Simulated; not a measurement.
# TaN: spin Hall conductivity from Wannier functions

Wanted: a Wannier model of TaN with spin–orbit coupling and its spin Hall conductivity.

Program: an electronic-structure code. Level of theory: PBEsol, plane waves, spinors with spin–orbit coupling; Wannier interpolation. Results are calculated unless marked as measured.

### 1. The starting structure

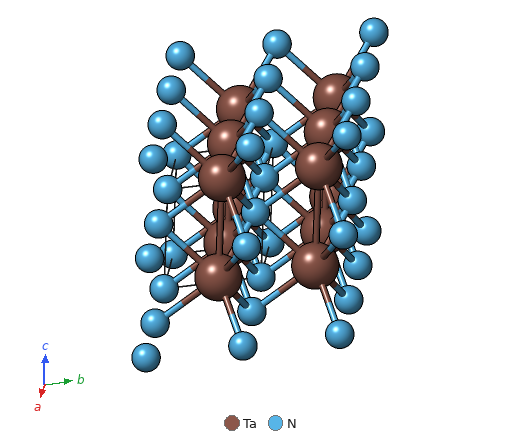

The cell as given, slightly off an axis (tantalum brown, nitrogen blue). 3×2×2 cells are drawn. Bonds to atoms that aren't drawn are left out. Some periodic images of atoms are drawn too.

As a file:

```cif
data_structure
_symmetry_space_group_name_H-M 'P 1'
_symmetry_Int_Tables_number 1
_cell_length_a 2.9380
_cell_length_b 2.9380
_cell_length_c 2.8830
_cell_angle_alpha 90.000
_cell_angle_beta 90.000
_cell_angle_gamma 120.000
_cell_volume 21.55
loop_
_atom_site_label
_atom_site_type_symbol
_atom_site_fract_x
_atom_site_fract_y
_atom_site_fract_z
_atom_site_occupancy
Ta1 Ta 0.33333 0.66667 0.50000 1
N2 N 0.00000 0.00000 0.00000 1
```

The cell is taken from the Crystallography Open Database. 

### 2. Self-consistent run

Without spin–orbit coupling the spin Hall conductivity of a non-magnetic crystal vanishes, so the run uses two-component states. It also sets the energy scale for the windows of the Wannier step. A path through the zone is solved too, as a test for the model.

input.yaml reads:

```yaml
crystal:
  lattice:
    - [2.938, 0.0, 0.0]
    - [-1.469, 2.5443826363, 0.0]
    - [0.0, 0.0, 2.883]
  atoms:
    - { symbol: Ta, position: [0.3333333333, 0.6666666667, 0.5] }
    - { symbol: "N", position: [0.0, 0.0, 0.0] }
kpoints:
  mp_grid: { grid: [8, 8, 7], shift: [0.5, 0.5, 0.5] }
  band_path:
    path:
      - [0.0, 0.0, 0.0]
      - [0.5, 0.0, 0.0]
      - [0.3333333333, 0.3333333333, 0.0]
      - [0.0, 0.0, 0.0]
      - [0.0, 0.0, 0.5]
      - [0.5, 0.0, 0.5]
    npoints: 15
scf:
  occupations: { method: fermi_dirac, width: 0.05 }
  n_extra_bands: 12
  max_iter: 120
hamiltonian:
  xc: pbesol
magnetization:
  noncollinear: true
  spin_orbit: true
output:
  write_bands: true
  eigenvalues: true
checkpoint:
  write: ck
basis:
  ecutrho_ratio: 4
```

Run with:

```
$ dft run input.yaml --threads 2 --pin off --max-ram 5120MiB --backend cpu --events-out ev --progress --plain --runs-dir out
```

Numbers of over 12 decimals in the logs are rounded to 6 here.

The program printed:

```text
Warning: crystal.symmetry: narrowed to the stabiliser of the k-point mesh — unitary ops 12 → 4, anti-unitary 12 → 4; excluded 16 operations that carry a point of the 8×8×7 mesh (shift [0.5, 0.5, 0.5]) off the mesh (the run samples exactly the mesh kpoints.mp_grid names, as under crystal.symmetry.detect: false, and its converged state has the mesh's symmetry, not the crystal's; ε∞, the Born charges and the force const [...]
scf.n_extra_bands = 12 over 18 filled bands (N_el = 18.0): the run solves 30 bands
Engine: dft, aarch64-unknown-linux-gnu
Pseudopotentials: kind: paw_fr
Pseudopotential: Ta, paw_fr, valence charge 13, recommended cutoff 420 eV (normal), Ta.paw#standard-fr
Pseudopotential: N, paw_fr, valence charge 5, recommended cutoff 420 eV (normal), N.paw#standard-fr
Functional definition: PBEsol
  exchange = pbesol_x
  correlation = pbesol_c
non-collinear run that drives no moment, with spin-orbit: no starting moment large enough to seed its density (crystal.atoms[].spin), no starting occupations that ask for one, no magnetisation constraint and no magnetic field, so the semilocal B_xc is pinned to zero
Crystal: 2 atoms, lattice volume = 21.552 Å³
Basis set: ecut = 420 eV, 405 PW (Γ)
Bands: 30, of which v1, the nominal top of the filled ones, is band 18 counted from 1 (17 counted from 0)
Symmetry: 4 space group operations + 4 with time reversal
k-points: 80 of 448 (time reversal used)
Projection manifold: j_resolved (fully-relativistic pseudo-atomic orbitals)
Non-local potential: Ta, projectors of the file, l = 0: 3, l = 1: 4, l = 2: 4, l = 3: 2
Non-local potential: N, projectors of the file, l = 0: 2, l = 1: 4, l = 2: 2
PAW form: soft (Blöchl's): semilocal exchange-correlation on the pseudo side does not see the compensation charge
PAW frozen core: Ta, regenerated for the run's functional, and the local potential with it (the file was generated under x = pbe(κ = 0.804, μ = 0.219515), c = pbe(β = 0.066725))
PAW frozen core: N, regenerated for the run's functional, and the local potential with it (the file was generated under x = pbe(κ = 0.804, μ = 0.219515), c = pbe(β = 0.066725))
PAW one-centre angular grid: Ta, 590 points (default); XC on 64 Gauss nodes
PAW one-centre angular grid: N, 110 points (default); XC on 64 Gauss nodes
Initial density: superposition of atomic densities (chi_scale 0.1, normalization cell, long waves kept (reshape's long-wave potential 0.00 eV rms))
Initial wavefunctions: pseudopotential atomic-orbital guess
Functional: x = pbesol(κ = 0.804, μ = 0.123457), c = pbesol(β = 0.046)
SCF iter   1: F=—  HF=-10209.745959 eV  |F-HF|=—  |Δ(HF+E_count)|=         —  Δρ=4.85e-2  dr2=2.64e-1  dr2_m=0.00e0 (ungated)  ethr=3.10e-3  |M|=0.00e0 ∫|m|=0.00e0 μB  |m|>n=0.0e0 m-floor=0.0e0 τ_xc=0.0e0  β_m=0.30  ⟨swp⟩=5.7  Hψ=11810  notcnv=0  defer=52
preconditioner: auto → none  [insulator: Δε(μ)=0.310 eV  Ē_g=13.263 eV  σ=0.050 eV  W_gap=0.91  n_scr=8 (ndim 8)  ℏωp=25.3 eV  f_vac=0.000  D(μ)=0.02/eV (n_scr^D=0)  ε∞_Penn≈4.6]
SCF iter   2: F=—  HF=-10209.735746 eV  |F-HF|=—  |Δ(HF+E_count)|=   1.02e-2  Δρ=3.38e-2  dr2=1.10e-1  dr2_m=0.00e0 (ungated)  ethr=1.47e-3  |M|=0.00e0 ∫|m|=0.00e0 μB  |m|>n=0.0e0 m-floor=0.0e0 τ_xc=0.0e0  β_m=0.56  ⟨swp⟩=1.0  Hψ=3042  notcnv=0  defer=144
SCF iter   3: F=—  HF=-10209.758290 eV  |F-HF|=—  |Δ(HF+E_count)|=   2.25e-2  Δρ=1.42e-2  dr2=4.97e-2  dr2_m=0.00e0 (ungated)  ethr=6.11e-4  |M|=0.00e0 ∫|m|=0.00e0 μB  |m|>n=0.0e0 m-floor=0.0e0 τ_xc=0.0e0  β_m=0.46  ⟨swp⟩=2.1  Hψ=3315  notcnv=0  defer=326
SCF iter   4: F=—  HF=-10209.747135 eV  |F-HF|=—  |Δ(HF+E_count)|=   1.12e-2  Δρ=2.13e-3  dr2=7.58e-4  dr2_m=0.00e0 (ungated)  ethr=2.76e-4  |M|=0.00e0 ∫|m|=0.00e0 μB  |m|>n=0.0e0 m-floor=0.0e0 τ_xc=0.0e0  β_m=0.55  ⟨swp⟩=2.1  Hψ=3631  notcnv=0  defer=326
SCF iter   5: F=—  HF=-10209.746992 eV  |F-HF|=—  |Δ(HF+E_count)|=   1.43e-4  Δρ=2.28e-4  dr2=7.71e-6  dr2_m=0.00e0 (ungated)  ethr=4.21e-6  |M|=0.00e0 ∫|m|=0.00e0 μB  |m|>n=0.0e0 m-floor=0.0e0 τ_xc=0.0e0  β_m=0.60  ⟨swp⟩=2.2  Hψ=3100  notcnv=0  defer=314
SCF iter   6: F=—  HF=-10209.746993 eV  |F-HF|=—  |Δ(HF+E_count)|=   9.01e-7  Δρ=7.00e-5  dr2=2.53e-7  dr2_m=0.00e0 (ungated)  ethr=4.28e-8  |M|=0.00e0 ∫|m|=0.00e0 μB  |m|>n=0.0e0 m-floor=0.0e0 τ_xc=0.0e0  β_m=0.78  ⟨swp⟩=2.5  Hψ=3367  notcnv=0  defer=314
SCF iter   7: F=-10209.746993 eV  HF=-10209.746993 eV  |F-HF|=3.83e-9  |Δ(HF+E_count)|=   9.44e-8  Δρ=6.45e-6  dr2=5.78e-9  dr2_m=0.00e0 (ungated)  ethr=5.56e-10  |M|=0.00e0 ∫|m|=0.00e0 μB  |m|>n=0.0e0 m-floor=0.0e0 τ_xc=0.0e0  ⟨swp⟩=6.9  Hψ=8673  notcnv=0
SCF 1 converged in 7 iterations: F = -10209.746993 eV  dr2 = 5.78e-9
  greatest PAW one-centre occupation: 1.000 electrons in one spin orbital (limit 2), on the Ta atom at site 0 (counted from 0), in its partial waves of l = 0
NSCF: frozen V_eff on 76 k-points
SCF converged after 7 iterations
Magnetization: |M| = 0.0000 μB,  M = (+0.0000, +0.0000, +0.0000) μB
Absolute magnetization: 0.0000 μB (∫|m|)
  site 0: m = (+0.0000, +0.0000, +0.0000) μB, |m| = 0.0000 μB  (R = 0.92 Å)
  site 1: m = (+0.0000, +0.0000, +0.0000) μB, |m| = 0.0000 μB  (R = 0.92 Å)
Free energy (F): -10209.746993 eV
Harris-Foulkes:  -10209.746993 eV  (|F-HF|=3.83e-9)
Internal energy: -10209.746790 eV  (E = F + TS)
E sigma→0 (E₀):  -10209.746892 eV
Entropy (-TS):   -0.000203 eV (-0.101 meV/atom)
Fermi energy:    20.076308 eV
--- Per-component energies (eV) ---
  E_band       = -57.069512
  E_kinetic    = 498.680991
  E_local      = -604.871591  (includes V_loc(G=0)·N_el)
  E_nonlocal   = 59.130256
  E_hartree    = 202.946945
  E_xc         = -277.565798
  E_vxc        = -281.424572  (∫ρ·V_xc dr)
  E_paw        = -8414.291135  (= ΣΔE_a)
  E_vpaw       = -134.477128  (= ΣTr[D̂ρ^β])
  E_aug_tail   = 0.000189  (compensation charges beyond the density's cutoff)
  E_ewald      = -1674.023123
  E_core_change = 0.246475  (= ΣΔE_core)
  E_smearing   = -0.000203  (= −TS)
  E_closure    = -0.000000  (closes the sum)
  Σ components = -10209.746993   (vs F -10209.746993, Δ=0.00e0)
--- Band table (eV; the first three rows and the last of 80) ---
  k-point 0: bands = [... 14 lower, 15.6893, 15.8017, 17.2779, 17.2917, 22.5817, 22.7489, 22.9576, 23.0653, ... 8 higher]
  k-point 1: bands = [... 14 lower, 15.8529, 15.9356, 18.7204, 18.8098, 21.0413, 21.3933, 21.4942, 21.7326, ... 8 higher]
  k-point 2: bands = [... 14 lower, 16.0094, 16.0761, 19.2351, 19.4811, 20.4008, 20.6054, 22.1353, 22.1919, ... 8 higher]
  k-point 79: bands = [... 14 lower, 14.4340, 14.4340, 19.4800, 19.4800, 24.0582, 24.0582, 25.1038, 25.1038, ... 8 higher]
```

Elapsed: 7.1 s, on 2 threads of Arm Neoverse V2, shared host; peak memory 0.41 GiB.

This step gave:

```yaml
fermi_energy: 20.08 eV
```

Electronic bands along the path, in eV, zero at the Fermi level; # counts the bands kept:

```tsv
point	#5	#6	#7	#8	#9	#10	#11	#12
Γ	-4.22	-4.22	-2.93	-2.93	2.20	2.20	3.36	3.36
M	-3.52	-3.52	-3.16	-3.16	3.00	3.00	3.98	3.98
K	-5.20	-5.13	-0.01	0.30	0.81	1.14	1.57	1.70
Γ	-4.22	-4.22	-2.93	-2.93	2.20	2.20	3.36	3.36
A	-3.71	-3.71	-0.35	-0.35	0.18	0.18	2.37	2.37
L	-5.70	-5.70	-0.39	-0.39	4.09	4.09	5.39	5.39
```

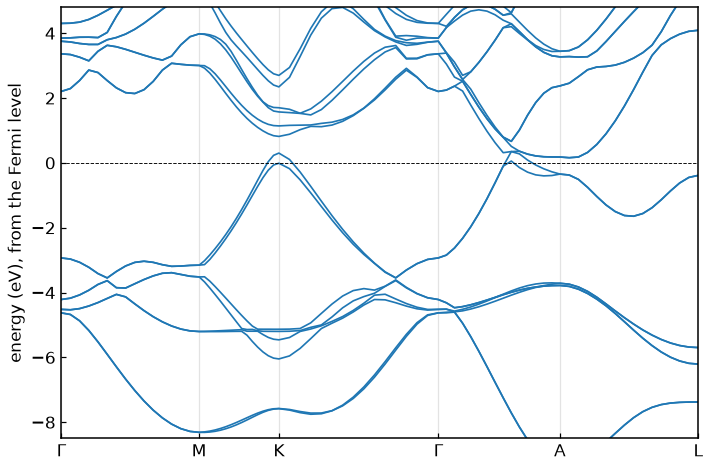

Electronic bands along the path.

The run, held to time reversal, converged; its Fermi energy lies at 20.08 eV on this program's zero.

### 3. Wannier functions

Hall sums need up to millions of k-points, far too many to solve directly. Wannier functions carry the Hamiltonian from a coarse mesh to any point. States in the frozen window are kept exactly on the mesh, and the wide outer window gives the s and p orbitals states to project on.

Trial orbitals: Ta 6s, Ta 5d, N 2s and N 2p (20 spinor functions). The windows are counted from the Fermi energy of the run before: outer to 17.3 eV above it, frozen to 3.0 eV.

input.yaml, the sections that differ from step 2:

```yaml
kpoints:
  mp_grid: { grid: [8, 8, 7], shift: [0.5, 0.5, 0.5] }
checkpoint:
  read: ck
output:
  wannier:
    kmesh: [5, 5, 5]
    projections:
      - { species: Ta, l: s, shell: 6 }
      - { species: Ta, l: d, shell: 5 }
      - { species: "N", l: s, shell: 2 }
      - { species: "N", l: p, shell: 2 }
    seedname: w
    disentanglement: { window: [2.21, 37.42], frozen_window: [2.21, 23.08] }
# crystal, scf, hamiltonian, magnetization, basis: as in step 2
```

The program printed:

```text
Error: inconsistent input (output.wannier, hamiltonian.pseudopotentials): output.wannier: this run holds 8 of the 24 operations that detection took (kpoints.mp_grid). On PAW files bands that the crystal's symmetry makes degenerate can then part by more than the end of the set can be checked for, and the set is refused — give kpoints.mp_grid no shift and equal divisions along equivalent axes; or set crystal.symmetry: { detect: false, analysis: as_solved } (a key that needs symmetry detection or time reversal refuses this as the deck is read), under which the count is checked by the level width alone
```

Run time: 0.28 s. Hardware: 2 threads; peak memory 0.11 GiB.

The run ended with an error.

The program's message: “Error: inconsistent input (output.wannier, hamiltonian.pseudopotentials): output.wannier: this run holds 8 of the 24 operations that detection took (kpoints.mp_grid). On PAW files bands that the cryst …”

The step ended without the program's own results. The step is repeated with the windows moved.

### 4. The Wannier set

The Wannier step is made anew for this run.

Trial orbitals: Ta 6s, Ta 5d, N 2s and N 2p (20 spinor functions). The windows are counted from the Fermi energy of the run before: outer to 20.4 eV above it, frozen to 2.6 eV.

input.yaml: that of step 3 with these lines changed.

```diff
@@ -32,2 +32,2 @@
     seedname: w
-    disentanglement: { window: [2.21, 37.42], frozen_window: [2.21, 23.08] }
+    disentanglement: { window: [2.21, 40.52], frozen_window: [2.21, 22.68] }
```

The program printed:

```text
Error: inconsistent input (output.wannier, hamiltonian.pseudopotentials): output.wannier: this run holds 8 of the 24 operations that detection took (kpoints.mp_grid). On PAW files bands that the crystal's symmetry makes degenerate can then part by more than the end of the set can be checked for, and the set is refused — give kpoints.mp_grid no shift and equal divisions along equivalent axes; or set crystal.symmetry: { detect: false, analysis: as_solved } (a key that needs symmetry detection or time reversal refuses this as the deck is read), under which the count is checked by the level width alone
```

Elapsed: 0.28 s, on 2 threads; peak memory 0.11 GiB.

The run ended with an error.

The program's message: “Error: inconsistent input (output.wannier, hamiltonian.pseudopotentials): output.wannier: this run holds 8 of the 24 operations that detection took (kpoints.mp_grid). On PAW files bands that the cryst …”

The step ended without the program's own results.

### 5. Outcome

| Quantity | Value |
| --- | --- |
| Hall conductivities | none obtained |

**Reading.** No Hall value is taken from this chain: it ended before the sums over the zone.

[Logs and program files are shortened in this print: banners, set-up blocks, solver, clock and traceback lines can be left out without a mark of their own.]

[Logs are printed without paths, hosts, clocks, repeated set-up lines and the standing remarks that a program may print on its own settings, such as how far it seeks lower states.]

[Hosts, paths, dates, database ids (printed as entryN), source tags and the programs' standing remarks are cut or masked in the printed files.]

[Where a cell is said to come from a database of computed structures, the database is the Materials Project.]

[Lattice constants of own cells that a recipe calls measured were typed without a cited source.]
